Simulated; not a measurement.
# SiNH₂ (quartet): PBE, r2SCAN, PBE0, B3LYP, wB97M-V, B2PLYP over vertical spin and charge gaps, cc-pVTZ

How well do these functionals follow the top wave-function level for SiNH₂ (quartet) over vertical spin and charge gaps?

Computed with an electronic-structure code, Gaussian basis. Level: cc-pVTZ, all electrons in the functionals, frozen cores in the correlation of double hybrids and RPA.

To be run: PBE, r2SCAN, PBE0, B3LYP, wB97M-V, B2PLYP, at charge 0, quartet; charge 0, doublet; charge 0, sextet; charge 1, triplet; charge 1, quintet.

7 further runs of the same task are left out: 2 for a known fault of the program, 5 set aside as unsound or not needed.

## 1. The system

The geometry is a PBE0/def2-TZVP stationary point (not a proven minimum).

4 atoms, charge 0, spin multiplicity 4.

Atoms are counted from 1 here; the program's logs count them from 0.

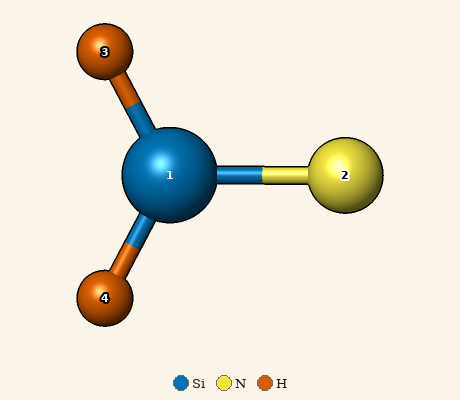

The structure; silicon blue, nitrogen yellow, hydrogen orange; atoms are numbered from 1 in the order of the file.

Geometry (Å):

```xyz
4

Si    0.0000    0.0000    0.5558
N     0.0000    0.0000   -1.2927
H     0.0000    1.3020    1.2391
H     0.0000   -1.3020    1.2391
```

No dispersion term is added; wB97M-V holds VV10 nonlocal correlation. B3LYP takes the VWN-RPA correlation.

The geometry shown and the zero of energy belong to the point charge 0, quartet. The yardstick, UCCSDT(Q), and other wave-function levels (R restricted, U unrestricted, valence and pair active spaces) come from earlier runs.

## 2. PBE, charge 0, quartet

Contents of in.yaml:

```yaml
crystal:
  periodic: [false, false, false]
  atoms:
    - {symbol: Si, position_ang: [0.000000, 0.000000, 0.555774]}
    - {symbol: N, position_ang: [0.000000, 0.000000, -1.292740]}
    - {symbol: H, position_ang: [0.000000, 1.301958, 1.239079]}
    - {symbol: H, position_ang: [0.000000, -1.301958, 1.239079]}
basis:
  gaussian: {orbitals: cc-pVTZ}
magnetization: {spin_polarized: true, initial_magnetization: 3}
hamiltonian: {xc: {name: PBE}}
output: {orbitals: {seedname: orbitals}}
```

The run is started by

```
> dft run in.yaml --threads 2 --pin off --events-out ev --progress --plain --max-ram 16896MiB --backend cuda --devices 0, --max-vram 18GiB
```

The program printed, cut to the lines that bear on the results:

```text
Functional definition: PBE
  name "PBE"
  cite "Perdew, Burke & Ernzerhof, Phys. Rev. Lett. 77, 3865 (1996) doi:10.1103/PhysRevLett.77.3865"
  parent pbe
[...]
570 factors; their error is unknown
[...]
mean field -9389.44098301 eV, -345.0555917339 hartree, gradient 4.7e-5 eV, S^2 3.758821; 0 other end points of the search recorded, 0 dependent functions left out
reference -9389.44101552 eV, -345.0555929286 hartree; 13, 10 occupied and 79, 82 virtual orbitals, 570 factors
Total energy: -9389.44101552 eV, -345.0555929286 hartree
```

Run time: 3.5 s. Hardware: 1 × H100 (card shared with other runs) with 2 threads of AMD EPYC 7R13, shared host; peak host memory 0.79 GiB.

From the report: ⟨S²⟩ of the determinant 3.759 (pure quartet: 3.75).

## 3. PBE, charge 0, doublet

in.yaml: that of step 2 with these lines changed.

```diff
@@ -9,3 +9,3 @@
   gaussian: {orbitals: cc-pVTZ}
-magnetization: {spin_polarized: true, initial_magnetization: 3}
+magnetization: {spin_polarized: true, initial_magnetization: 1}
 hamiltonian: {xc: {name: PBE}}
```

Launched as before.

The program printed, cut to the lines that bear on the results:

```text
Functional definition: PBE
  name "PBE"
  cite "Perdew, Burke & Ernzerhof, Phys. Rev. Lett. 77, 3865 (1996) doi:10.1103/PhysRevLett.77.3865"
  parent pbe
[...]
570 factors; their error is unknown
[...]
mean field -9391.27397649 eV, -345.1229530018 hartree, gradient 4.6e-5 eV, S^2 0.823520; 5 other end points of the search recorded, 0 dependent functions left out
reference -9391.27400557 eV, -345.1229540705 hartree; 12, 11 occupied and 80, 81 virtual orbitals, 570 factors
Total energy: -9391.27400557 eV, -345.1229540705 hartree
```

Run time: 3.5 s. Hardware: 1 × H100 (card shared with other runs) with 2 threads of AMD EPYC 7R13, shared host; peak host memory 0.79 GiB.

From the report: ⟨S²⟩ of the determinant 0.824 (pure doublet: 0.75).

From charge 0, quartet: -42.3 kcal/mol.

## 4. PBE, charge 0, sextet

in.yaml: that of step 3 with these lines changed.

```diff
@@ -9,3 +9,3 @@
   gaussian: {orbitals: cc-pVTZ}
-magnetization: {spin_polarized: true, initial_magnetization: 1}
+magnetization: {spin_polarized: true, initial_magnetization: 5}
 hamiltonian: {xc: {name: PBE}}
```

Launched as before.

The program printed, cut to the lines that bear on the results:

```text
Functional definition: PBE
  name "PBE"
  cite "Perdew, Burke & Ernzerhof, Phys. Rev. Lett. 77, 3865 (1996) doi:10.1103/PhysRevLett.77.3865"
  parent pbe
[...]
570 factors; their error is unknown
[...]
mean field -9383.48097392 eV, -344.8365654397 hartree, gradient 3.3e-5 eV, S^2 8.755455; 7 other end points of the search recorded, 0 dependent functions left out
reference -9383.48101056 eV, -344.8365667863 hartree; 14, 9 occupied and 78, 83 virtual orbitals, 570 factors
Total energy: -9383.48101056 eV, -344.8365667863 hartree
```

It took 9 s on 1 × H100 (card shared with other runs) with 2 threads of AMD EPYC 7R13, shared host; peak host memory 0.79 GiB.

From the report: ⟨S²⟩ of the determinant 8.755 (pure sextet: 8.75).

From charge 0, quartet: +137.4 kcal/mol.

## 5. PBE, charge 1, triplet

in.yaml: that of step 4 with these lines changed.

```diff
@@ -9,3 +9,4 @@
   gaussian: {orbitals: cc-pVTZ}
-magnetization: {spin_polarized: true, initial_magnetization: 5}
+total_charge: 1
+magnetization: {spin_polarized: true, initial_magnetization: 2}
 hamiltonian: {xc: {name: PBE}}
```

Launched as before.

The program printed, cut to the lines that bear on the results:

```text
Functional definition: PBE
  name "PBE"
  cite "Perdew, Burke & Ernzerhof, Phys. Rev. Lett. 77, 3865 (1996) doi:10.1103/PhysRevLett.77.3865"
  parent pbe
[...]
570 factors; their error is unknown
[...]
mean field -9381.88706747 eV, -344.7779904579 hartree, gradient 2.1e-5 eV, S^2 2.004021; 4 other end points of the search recorded, 0 dependent functions left out
reference -9381.88709719 eV, -344.7779915503 hartree; 12, 10 occupied and 80, 82 virtual orbitals, 570 factors
Total energy: -9381.88709719 eV, -344.7779915503 hartree
```

It took 3.8 s on 1 × H100 (card shared with other runs) with 2 threads of AMD EPYC 7R13, shared host; peak host memory 0.79 GiB.

From the report: ⟨S²⟩ of the determinant 2.004 (pure triplet: 2.00).

From charge 0, quartet: +174.2 kcal/mol.

## 6. PBE, charge 1, quintet

in.yaml: that of step 5 with these lines changed.

```diff
@@ -10,3 +10,3 @@
 total_charge: 1
-magnetization: {spin_polarized: true, initial_magnetization: 2}
+magnetization: {spin_polarized: true, initial_magnetization: 4}
 hamiltonian: {xc: {name: PBE}}
```

Same command.

The program printed, cut to the lines that bear on the results:

```text
Functional definition: PBE
  name "PBE"
  cite "Perdew, Burke & Ernzerhof, Phys. Rev. Lett. 77, 3865 (1996) doi:10.1103/PhysRevLett.77.3865"
  parent pbe
[...]
570 factors; their error is unknown
[...]
mean field -9378.05911510 eV, -344.6373158030 hartree, gradient 1.0e-5 eV, S^2 6.005579; 4 other end points of the search recorded, 0 dependent functions left out
reference -9378.05914705 eV, -344.6373169774 hartree; 13, 9 occupied and 79, 83 virtual orbitals, 570 factors
Total energy: -9378.05914705 eV, -344.6373169774 hartree
```

It took 5.5 s on 1 × H100 (card shared with other runs) with 2 threads of AMD EPYC 7R13, shared host; peak host memory 0.79 GiB.

From the report: ⟨S²⟩ of the determinant 6.006 (pure quintet: 6.00).

From charge 0, quartet: +262.5 kcal/mol.

## 7. r2SCAN, charge 0, quartet

in.yaml: that of step 6 with these lines changed.

```diff
@@ -9,5 +9,3 @@
   gaussian: {orbitals: cc-pVTZ}
-total_charge: 1
-magnetization: {spin_polarized: true, initial_magnetization: 4}
-hamiltonian: {xc: {name: PBE}}
-output: {orbitals: {seedname: orbitals}}
+magnetization: {spin_polarized: true, initial_magnetization: 3}
+hamiltonian: {xc: {name: r2SCAN}}
```

Launched as before.

The program printed, cut to the lines that bear on the results:

```text
Functional definition: r2SCAN
  name "r2SCAN"
  cite "Furness, Kaplan, Ning, Perdew & Sun, J. Phys. Chem. Lett. 11, 8208 (2020) doi:10.1021/acs.jpclett.0c02405"
  cite "Furness, Kaplan, Ning, Perdew & Sun, J. Phys. Chem. Lett. 11, 9248 (2020) doi:10.1021/acs.jpclett.0c03077"
  parent r2scan
[...]
570 factors; their error is unknown
[...]
mean field -9394.00620962 eV, -345.2233607173 hartree, gradient 5.4e-5 eV, S^2 3.767818; 0 other end points of the search recorded, 0 dependent functions left out
reference -9394.00622078 eV, -345.2233611277 hartree; 13, 10 occupied and 79, 82 virtual orbitals, 570 factors
Total energy: -9394.00622078 eV, -345.2233611277 hartree
```

It took 3.5 s on 1 × H100 (card shared with other runs) with 2 threads of AMD EPYC 7R13, shared host; peak host memory 0.81 GiB.

From the report: ⟨S²⟩ of the determinant 3.768 (pure quartet: 3.75).

## 8. r2SCAN, charge 0, doublet

in.yaml: that of step 7 with these lines changed.

```diff
@@ -9,3 +9,4 @@
   gaussian: {orbitals: cc-pVTZ}
-magnetization: {spin_polarized: true, initial_magnetization: 3}
+magnetization: {spin_polarized: true, initial_magnetization: 1}
 hamiltonian: {xc: {name: r2SCAN}}
+output: {forces: true}
```

Launched as before.

The program printed:

```text
Functional definition: r2SCAN
  name "r2SCAN"
  cite "Furness, Kaplan, Ning, Perdew & Sun, J. Phys. Chem. Lett. 11, 8208 (2020) doi:10.1021/acs.jpclett.0c02405"
  cite "Furness, Kaplan, Ning, Perdew & Sun, J. Phys. Chem. Lett. 11, 9248 (2020) doi:10.1021/acs.jpclett.0c03077"
  parent r2scan
  parameter k0 = 0.174
  parameter k1 = 0.065
  parameter a1 = 4.9479
  exchange = r2scan_x(k0 = k0, k1 = k1, a1 = a1)
  correlation = r2scan_c
570 factors; their error is unknown
mean field evaluation 1: about -9388.8180 eV, gradient 3.6e1 eV
mean field evaluation 2: about -9296.0992 eV, gradient 9.4e1 eV
mean field evaluation 4: about -9395.2864 eV, gradient 6.1e0 eV
mean field evaluation 8: about -9395.6143 eV, gradient 4.7e-1 eV
mean field evaluation 16: about -9395.5936 eV, gradient 3.4e-3 eV
mean field -9395.59357311 eV, -345.2816952496 hartree, gradient 2.6e-5 eV, S^2 1.000325; 2 other end points of the search recorded, 0 dependent functions left out
the calculation of the forces begins
reference -9395.59358355 eV, -345.2816956332 hartree; 12, 11 occupied and 80, 81 virtual orbitals, 570 factors
Total energy: -9395.59358355 eV, -345.2816956332 hartree
Atom 0 at     0.000000     0.000000     0.555774 Å, force    -0.000000    -0.000000    -4.476414 eV/Å
Atom 1 at     0.000000     0.000000    -1.292740 Å, force     0.000000     0.000000     3.830620 eV/Å
Atom 2 at     0.000000     1.301958     1.239079 Å, force     0.000000     0.026149     0.322897 eV/Å
Atom 3 at     0.000000    -1.301958     1.239079 Å, force     0.000000    -0.026149     0.322897 eV/Å
Dipole moment:    -0.000000    -0.000000     0.660224 e Å
```

It took 3.2 s on 1 × H100 (card shared with other runs) with 2 threads of AMD EPYC 7R13, shared host; peak host memory 0.81 GiB.

From the report: ⟨S²⟩ of the determinant 1.000 (pure doublet: 0.75).

From charge 0, quartet: -36.6 kcal/mol.

## 9. r2SCAN, charge 0, sextet

in.yaml: that of step 8 with these lines changed.

```diff
@@ -9,3 +9,3 @@
   gaussian: {orbitals: cc-pVTZ}
-magnetization: {spin_polarized: true, initial_magnetization: 1}
+magnetization: {spin_polarized: true, initial_magnetization: 5}
 hamiltonian: {xc: {name: r2SCAN}}
```

The command is unchanged.

The program printed:

```text
Functional definition: r2SCAN
  name "r2SCAN"
  cite "Furness, Kaplan, Ning, Perdew & Sun, J. Phys. Chem. Lett. 11, 8208 (2020) doi:10.1021/acs.jpclett.0c02405"
  cite "Furness, Kaplan, Ning, Perdew & Sun, J. Phys. Chem. Lett. 11, 9248 (2020) doi:10.1021/acs.jpclett.0c03077"
  parent r2scan
  parameter k0 = 0.174
  parameter k1 = 0.065
  parameter a1 = 4.9479
  exchange = r2scan_x(k0 = k0, k1 = k1, a1 = a1)
  correlation = r2scan_c
570 factors; their error is unknown
mean field evaluation 1: about -9387.1425 eV, gradient 1.1e1 eV
mean field evaluation 2: about -9384.5794 eV, gradient 2.1e1 eV
mean field evaluation 4: about -9388.1809 eV, gradient 8.9e-1 eV
mean field evaluation 8: about -9388.1850 eV, gradient 4.9e-2 eV
mean field evaluation 16: about -9388.1594 eV, gradient 1.1e-4 eV
mean field evaluation 32: about -9386.1250 eV, gradient 5.0e0 eV
mean field -9388.15935309 eV, -345.0084927030 hartree, gradient 1.8e-5 eV, S^2 8.761723; 3 other end points of the search recorded, 0 dependent functions left out
the calculation of the forces begins
reference -9388.15936486 eV, -345.0084931358 hartree; 14, 9 occupied and 78, 83 virtual orbitals, 570 factors
Total energy: -9388.15936486 eV, -345.0084931358 hartree
Atom 0 at     0.000000     0.000000     0.555774 Å, force     0.000000    -0.000000     4.011921 eV/Å
Atom 1 at     0.000000     0.000000    -1.292740 Å, force    -0.000000     0.000000    -6.349625 eV/Å
Atom 2 at     0.000000     1.301958     1.239079 Å, force    -0.000000     1.138116     1.168852 eV/Å
Atom 3 at     0.000000    -1.301958     1.239079 Å, force    -0.000000    -1.138116     1.168852 eV/Å
Dipole moment:    -0.000000    -0.000000    -0.461152 e Å
```

Wall time 2.8 s (1 × H100 (card shared with other runs) with 2 threads of AMD EPYC 7R13, shared host); peak host memory 0.81 GiB.

From the report: ⟨S²⟩ of the determinant 8.762 (pure sextet: 8.75).

From charge 0, quartet: +134.8 kcal/mol.

## 10. r2SCAN, charge 1, triplet

in.yaml: that of step 9 with these lines changed.

```diff
@@ -9,3 +9,4 @@
   gaussian: {orbitals: cc-pVTZ}
-magnetization: {spin_polarized: true, initial_magnetization: 5}
+total_charge: 1
+magnetization: {spin_polarized: true, initial_magnetization: 2}
 hamiltonian: {xc: {name: r2SCAN}}
```

Launched as before.

The program printed:

```text
Functional definition: r2SCAN
  name "r2SCAN"
  cite "Furness, Kaplan, Ning, Perdew & Sun, J. Phys. Chem. Lett. 11, 8208 (2020) doi:10.1021/acs.jpclett.0c02405"
  cite "Furness, Kaplan, Ning, Perdew & Sun, J. Phys. Chem. Lett. 11, 9248 (2020) doi:10.1021/acs.jpclett.0c03077"
  parent r2scan
  parameter k0 = 0.174
  parameter k1 = 0.065
  parameter a1 = 4.9479
  exchange = r2scan_x(k0 = k0, k1 = k1, a1 = a1)
  correlation = r2scan_c
570 factors; their error is unknown
mean field evaluation 1: about -9371.2311 eV, gradient 5.3e1 eV
mean field evaluation 2: about -9254.8061 eV, gradient 1.0e2 eV
mean field evaluation 4: about -9386.2003 eV, gradient 4.5e0 eV
mean field evaluation 8: about -9386.2864 eV, gradient 1.5e-1 eV
mean field evaluation 16: about -9386.2866 eV, gradient 5.8e-5 eV
mean field -9386.28655553 eV, -344.9396686623 hartree, gradient 5.8e-5 eV, S^2 2.007503; 1 other end points of the search recorded, 0 dependent functions left out
the calculation of the forces begins
reference -9386.28656596 eV, -344.9396690454 hartree; 12, 10 occupied and 80, 82 virtual orbitals, 570 factors
Total energy: -9386.28656596 eV, -344.9396690454 hartree
Atom 0 at     0.000000     0.000000     0.555774 Å, force    -0.000000    -0.000000    -1.414187 eV/Å
Atom 1 at     0.000000     0.000000    -1.292740 Å, force     0.000000     0.000000     1.228642 eV/Å
Atom 2 at     0.000000     1.301958     1.239079 Å, force     0.000000     0.086294     0.092773 eV/Å
Atom 3 at     0.000000    -1.301958     1.239079 Å, force     0.000000    -0.086294     0.092773 eV/Å
Dipole moment:    -0.000000    -0.000000     0.637137 e Å
```

Run time: 3.6 s. Hardware: 1 × H100 (card shared with other runs) with 2 threads of AMD EPYC 7R13, shared host; peak host memory 0.81 GiB.

From the report: ⟨S²⟩ of the determinant 2.008 (pure triplet: 2.00).

From charge 0, quartet: +178.0 kcal/mol.

## 11. r2SCAN, charge 1, quintet

in.yaml: that of step 10 with these lines changed.

```diff
@@ -10,4 +10,3 @@
 total_charge: 1
-magnetization: {spin_polarized: true, initial_magnetization: 2}
+magnetization: {spin_polarized: true, initial_magnetization: 4}
 hamiltonian: {xc: {name: r2SCAN}}
-output: {forces: true}
```

The command is unchanged.

The program printed, cut to the lines that bear on the results:

```text
Functional definition: r2SCAN
  name "r2SCAN"
  cite "Furness, Kaplan, Ning, Perdew & Sun, J. Phys. Chem. Lett. 11, 8208 (2020) doi:10.1021/acs.jpclett.0c02405"
  cite "Furness, Kaplan, Ning, Perdew & Sun, J. Phys. Chem. Lett. 11, 9248 (2020) doi:10.1021/acs.jpclett.0c03077"
  parent r2scan
[...]
570 factors; their error is unknown
[...]
mean field -9382.73607113 eV, -344.8091907669 hartree, gradient 5.3e-5 eV, S^2 6.012401; 3 other end points of the search recorded, 0 dependent functions left out
reference -9382.73608239 eV, -344.8091911808 hartree; 13, 9 occupied and 79, 83 virtual orbitals, 570 factors
Total energy: -9382.73608239 eV, -344.8091911808 hartree
```

Run time: 6 s. Hardware: 1 × H100 (card shared with other runs) with 2 threads of AMD EPYC 7R13, shared host; peak host memory 0.81 GiB.

From the report: ⟨S²⟩ of the determinant 6.012 (pure quintet: 6.00).

From charge 0, quartet: +259.9 kcal/mol.

## 12. PBE0, charge 0, quartet

in.yaml: that of step 11 with these lines changed.

```diff
@@ -9,4 +9,4 @@
   gaussian: {orbitals: cc-pVTZ}
-total_charge: 1
-magnetization: {spin_polarized: true, initial_magnetization: 4}
-hamiltonian: {xc: {name: r2SCAN}}
+magnetization: {spin_polarized: true, initial_magnetization: 3}
+hamiltonian: {xc: {name: PBE0}}
+output: {orbitals: {seedname: orbitals}}
```

The command is unchanged.

The program printed, cut to the lines that bear on the results:

```text
Functional definition: PBE0
  name "PBE0"
  cite "Adamo & Barone, J. Chem. Phys. 110, 6158 (1999) doi:10.1063/1.478522"
  cite "Perdew, Burke & Ernzerhof, Phys. Rev. Lett. 77, 3865 (1996) doi:10.1103/PhysRevLett.77.3865"
  parent pbe
[...]
582 factors; their error is unknown
[...]
mean field -9390.36416419 eV, -345.0895180167 hartree, gradient 2.4e-5 eV, S^2 3.761645; 0 other end points of the search recorded, 0 dependent functions left out
reference -9390.36418856 eV, -345.0895189120 hartree; 13, 10 occupied and 79, 82 virtual orbitals, 582 factors
Total energy: -9390.36418856 eV, -345.0895189120 hartree
```

Wall time 3.8 s (1 × H100 (card shared with other runs) with 2 threads of AMD EPYC 7R13, shared host); peak host memory 0.81 GiB.

From the report: ⟨S²⟩ of the determinant 3.762 (pure quartet: 3.75).

## 13. PBE0, charge 0, doublet

in.yaml: that of step 12 with these lines changed.

```diff
@@ -9,4 +9,4 @@
   gaussian: {orbitals: cc-pVTZ}
-magnetization: {spin_polarized: true, initial_magnetization: 3}
+magnetization: {spin_polarized: true, initial_magnetization: 1}
 hamiltonian: {xc: {name: PBE0}}
-output: {orbitals: {seedname: orbitals}}
+output: {forces: true, orbitals: {seedname: orbitals}}
```

Same command.

The program printed, cut to the lines that bear on the results:

```text
Functional definition: PBE0
  name "PBE0"
  cite "Adamo & Barone, J. Chem. Phys. 110, 6158 (1999) doi:10.1063/1.478522"
  cite "Perdew, Burke & Ernzerhof, Phys. Rev. Lett. 77, 3865 (1996) doi:10.1103/PhysRevLett.77.3865"
  parent pbe
[...]
582 factors; their error is unknown
[...]
mean field -9391.86097913 eV, -345.1445249510 hartree, gradient 2.6e-5 eV, S^2 1.019250; 2 other end points of the search recorded, 0 dependent functions left out
[...]
Total energy: -9391.86100147 eV, -345.1445257720 hartree
Atom 0 at     0.000000     0.000000     0.555774 Å, force    -0.000000    -0.000000    -4.615742 eV/Å
Atom 1 at     0.000000     0.000000    -1.292740 Å, force     0.000000     0.000000     4.006672 eV/Å
Atom 2 at     0.000000     1.301958     1.239079 Å, force     0.000000     0.030910     0.304535 eV/Å
Atom 3 at     0.000000    -1.301958     1.239079 Å, force     0.000000    -0.030910     0.304535 eV/Å
Dipole moment:    -0.000000    -0.000000     0.669805 e Å
```

It took 5.5 s on 1 × H100 (card shared with other runs) with 2 threads of AMD EPYC 7R13, shared host; peak host memory 0.82 GiB.

From the report: ⟨S²⟩ of the determinant 1.019 (pure doublet: 0.75).

From charge 0, quartet: -34.5 kcal/mol.

## 14. PBE0, charge 0, sextet

in.yaml: that of step 13 with these lines changed.

```diff
@@ -9,3 +9,3 @@
   gaussian: {orbitals: cc-pVTZ}
-magnetization: {spin_polarized: true, initial_magnetization: 1}
+magnetization: {spin_polarized: true, initial_magnetization: 5}
 hamiltonian: {xc: {name: PBE0}}
```

Same command.

The program printed, cut to the lines that bear on the results:

```text
Functional definition: PBE0
  name "PBE0"
  cite "Adamo & Barone, J. Chem. Phys. 110, 6158 (1999) doi:10.1063/1.478522"
  cite "Perdew, Burke & Ernzerhof, Phys. Rev. Lett. 77, 3865 (1996) doi:10.1103/PhysRevLett.77.3865"
  parent pbe
[...]
582 factors; their error is unknown
[...]
mean field -9384.42031251 eV, -344.8710854963 hartree, gradient 1.8e-5 eV, S^2 8.758198; 1 other end points of the search recorded, 0 dependent functions left out
[...]
Total energy: -9384.42033980 eV, -344.8710864992 hartree
Atom 0 at     0.000000     0.000000     0.555774 Å, force    -0.000000    -0.000000     4.494547 eV/Å
Atom 1 at     0.000000     0.000000    -1.292740 Å, force     0.000000    -0.000000    -6.671663 eV/Å
Atom 2 at     0.000000     1.301958     1.239079 Å, force     0.000000     0.984378     1.088558 eV/Å
Atom 3 at     0.000000    -1.301958     1.239079 Å, force     0.000000    -0.984378     1.088558 eV/Å
Dipole moment:    -0.000000    -0.000000    -0.469938 e Å
```

Run time: 1.8 s. Hardware: 1 × H100 (card shared with other runs) with 2 threads of AMD EPYC 7R13, shared host; peak host memory 0.81 GiB.

From the report: ⟨S²⟩ of the determinant 8.758 (pure sextet: 8.75).

From charge 0, quartet: +137.1 kcal/mol.

(Continued in part 2 of 3.)
